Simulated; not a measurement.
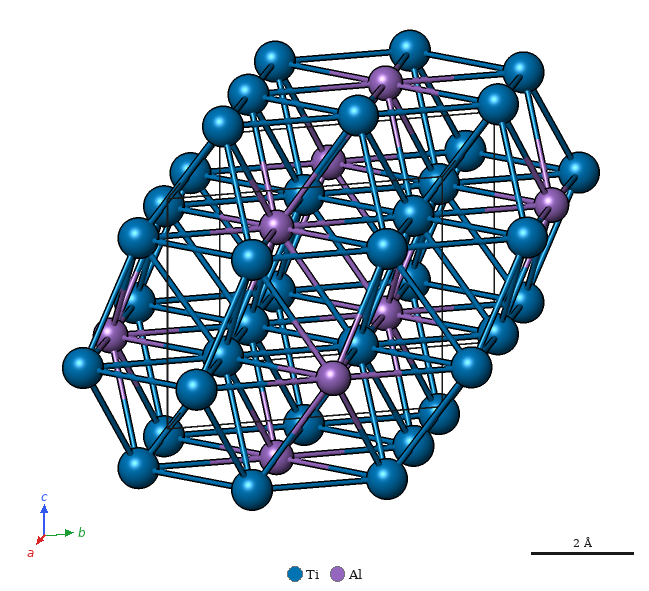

View slightly off an axis, drawn as a ball-and-stick model. The wireframe shows the conventional unit cell. Every bond is drawn to its end, so some atoms lie outside the box. Cell: a = 5.76 Å, b = 5.76 Å, c = 4.65 Å, α = 90.00°, β = 90.00°, γ = 120.00°.

The cell started as a structure as deposited in the Crystallography Open Database. Earlier steps of the study may have refined or changed the cell and positions. It went into a calculation with the program.

Q: Caption:

A: The formula is Ti3Al. It belongs to space group P6_3/mmc (No. 194) and has a primitive hexagonal lattice. Cell content: 6 Ti, 2 Al, that is 2 formula units. The coordination shell of Ti holds eight Ti and four Al in an anticuboctahedral arrangement (about 2.8 to 2.9 Å to Ti, 2.9 Å to Al). Each Al atom is coordinated by twelve Ti in an anticuboctahedral arrangement at about 2.8 Å. The bonds build a three-dimensional framework.

The calculation: DFT PBE, scalar-relativistic, plane waves, PAW, with a cutoff energy of 420 eV, the zone sampled with 12×12×8 points, Gaussian smearing of 0.1 eV, no spin polarisation.

Q: Metal or not?

A: A metal: bands cross the Fermi level.

Q: What net charge does each kind of atom have (Bader)?

A: Ti +0.38 e; Al -1.13 e.

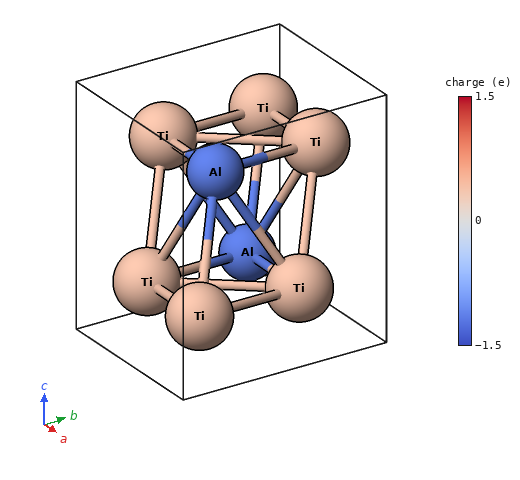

The atoms coloured by those charges. The run's cell of 8 atoms is drawn.

Q: Are forces and stress small enough to call this relaxed?

A: Yes. All forces vanish to within 0.01 eV/Å. The pressure is 0.0 GPa, close to zero.

The PBE single point behind this (8 atoms in its input) took 88 s (wall time) on one thread of Intel Xeon Platinum 8559C (Emerald Rapids), with a peak memory of 1.1 GiB. Command: `dft run input.yaml --threads 1 --pin off --max-ram 2560MiB --backend cpu --events-out ev --progress --plain --runs-dir out`. The host was shared, so the time is rough. The program was a development build.
